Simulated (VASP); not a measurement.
# The band structure of TlBiSe₂

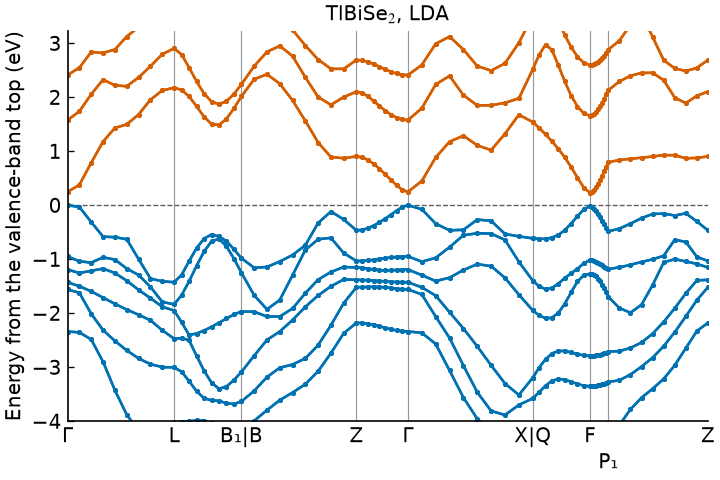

TlBiSe₂ in the trigonal space group R3̄m, a = 4.282 Å and c = 22.755 Å. The bands below were computed with LDA and spin–orbit coupling in VASP (a plane-wave cutoff of 350 eV and 6 × 6 × 6 k-points). Dots are the computed points. Zero is the top of the valence band.

On the lines shown, the highest filled state is at Γ, the lowest empty one at F. That makes an indirect gap of 0.23 eV. Vertical transitions start at 0.24 eV, at F. Another maximum, at F, lies only 15 meV lower. LDA as a rule gives too small a gap, so the measured one is probably larger.

Run time: 16 min on 4 MPI ranks of Intel Xeon Platinum 8488C (Sapphire Rapids), shared host (VASP, SCF and bands, LDA, spin-orbit, TlBiSe2, 4 atoms, k-mesh 6×6×6, cutoff 350 eV).
